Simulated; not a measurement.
# Bands of AgI along high-symmetry lines

AgI in the cubic space group F4̄3m; a = 6.348 Å. The bands below were calculated with the PBE functional and spin–orbit coupling (a plane-wave cutoff of 420 eV and 8 × 8 × 8 k-points). Dots are the computed points. Zero is the top of the valence band.

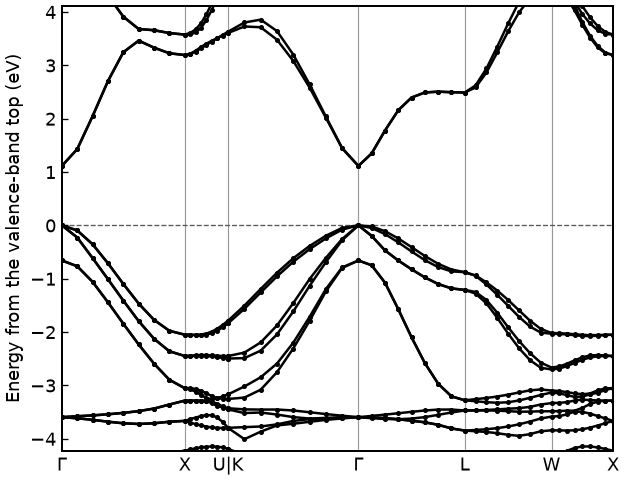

Both band edges lie at Γ on this path. The gap is 1.11 eV and direct on this path, to within 0.01 eV. PBE as a rule gives too small a gap, so the measured one is probably larger.

Run times and hardware (PBE, spin-orbit, AgI, 2 atoms, k-mesh 8×8×8, cutoff 420 eV), all on 2 threads of Arm Neoverse V2, shared host:

| run | dense mesh | wall time |
| --- | --- | --- |
| SCF | – | 13 s |
| SCF, dense-mesh levels and bands, from a saved state | 16×16×16 | 69 s |
